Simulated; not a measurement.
## Electronic structure of MgCu6OF11 in real space

The calculation's input:

```
crystal:
  lattice:
    - [4.9633940183, 0.0, 0.0]
    - [-0.95680127, 5.4815027604, 0.0]
    - [-0.1295501231, -0.2658528034, 8.8080965133]
  atoms:
    - { symbol: Mg, position: [0.706767, 0.451949, 0.769147] }
    - { symbol: Cu, position: [0.008599, 0.006832, 0.991264] }
    - { symbol: Cu, position: [0.481656, 0.58919, 0.136405] }
    - { symbol: Cu, position: [0.963088, 0.660067, 0.338836] }
    - { symbol: Cu, position: [0.501828, 0.163541, 0.311058] }
    - { symbol: Cu, position: [0.503411, 0.858473, 0.670874] }
    - { symbol: Cu, position: [0.151412, 0.222708, 0.581219] }
    - { symbol: O, position: [0.724379, 0.422742, 0.233347] }
    - { symbol: F, position: [0.208357, 0.7849, 0.090252] }
    - { symbol: F, position: [0.714703, 0.887155, 0.257505] }
    - { symbol: F, position: [0.265742, 0.274683, 0.07526] }
    - { symbol: F, position: [0.230486, 0.937838, 0.420683] }
    - { symbol: F, position: [0.194706, 0.425143, 0.404261] }
    - { symbol: F, position: [0.787043, 0.685612, 0.601864] }
    - { symbol: F, position: [0.706339, 0.18673, 0.606222] }
    - { symbol: F, position: [0.318882, 0.516402, 0.723517] }
    - { symbol: F, position: [0.732491, 0.724139, 0.919723] }
    - { symbol: F, position: [0.220464, 0.018257, 0.748628] }
    - { symbol: F, position: [0.787978, 0.221138, 0.908996] }
kpoints:
  mp_grid: { grid: [7, 6, 4] }
scf:
  occupations: { method: fermi_dirac, width: 0.05 }
hamiltonian:
  xc: r2scan
  pseudopotentials: { kind: paw }
output:
  forces: true
  stress: true
  populations: true
  efg:
    quadrupole_moments_barn: { Mg: 0.1994, Cu: -0.22, O: -0.02558 }
    contact_densities: true
  write_density: true
  write_potential: true
  elf: true
  volumetric_format: npy
```

Run with:

```sh
dft run input.yaml --threads 2 --pin off --max-ram 5120MiB --backend cpu --events-out ev --progress --plain --runs-dir out
```

Below, planes, directions and counts refer to the conventional cell (a = 4.96 Å, b = 5.56 Å, c = 8.81 Å, α = 91.56°, β = 90.84°, γ = 99.90°).

Space group P1; a structure from a database of computed crystals, not necessarily the ambient phase; not relaxed (largest force 0.5 eV/Å); computed pressure about −5 GPa in this cell; computed without spin polarisation.

Computed with an electronic-structure code, DFT, r2SCAN, plane-wave PAW, default files, scalar-relativistic.

In a PAW calculation such maps are meaningful between the atoms, not at the nuclei.

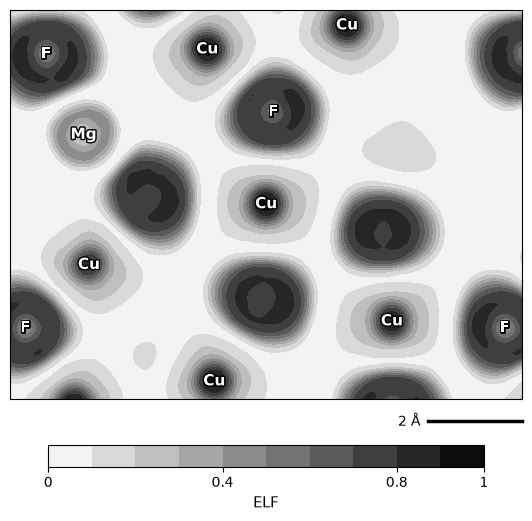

Figure 1. Electron localisation function on the (111) plane of the conventional cell.

Q: Describe what can be read from this map.

A:
- The section cuts through Mg, Cu and F sites.
- Atoms just off the plane (Cu, 0.8 Å away and F, 0.3 Å away) can leave unmarked features too.
- Mg–F (1.89 Å): the ELF peaks at about 0.80 in the valence shell of F, 0.6 Å from its nucleus, and is about 0.25 at the midpoint: no shared electron pair shows on this line.
- Cu–F (1.91 Å): the ELF peaks at about 0.80 in the valence shell of F, 0.6 Å from its nucleus, and is about 0.15 at the midpoint (no localised pair shows between them).
- Cu–F (1.98 Å): the ELF peaks at about 0.80 in the valence shell of F, 0.6 Å from its nucleus, and is about 0.10 at the midpoint: no localised pair shows between them.
- The features right at Cu lie inside the PAW spheres, where the map follows smoothed inner orbitals and isn't to be read closely.

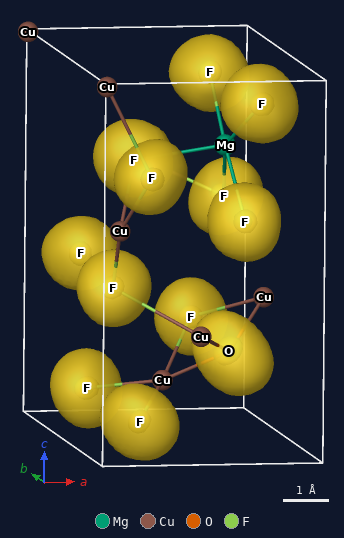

Figure 2. Isosurface of the electron localisation function at 0.65 (yellow), seen slightly off an axis. Core shells and regions of very low density are left out. Sticks mark near contacts.

Q: What do the ELF domains correspond to?

A: The surface consists of eleven regions wrapped around F (the valence shell of each) and one region wrapped around O (its valence shell), counted in one cell of 19 atoms. Regions shared between cells count once.


Cu–O (1.82 Å): the ELF peaks at about 0.80 in the valence shell of O, 0.6 Å from its nucleus, and is about 0.25 at the midpoint (no localised pair shows between them).

Q: Does the calculation make it a metal, or give it a gap?

A: It is gapless in this calculation (a metal or semimetal); semilocal functionals without U, or without the true magnetic order, often close the gap of such compounds.

Timing: the run behind this (19 atoms in its input) took 15 min of wall time on 2 threads of Arm Neoverse N1, with a peak memory of 2.6 GiB. The host was shared with other jobs. The program was a development build.
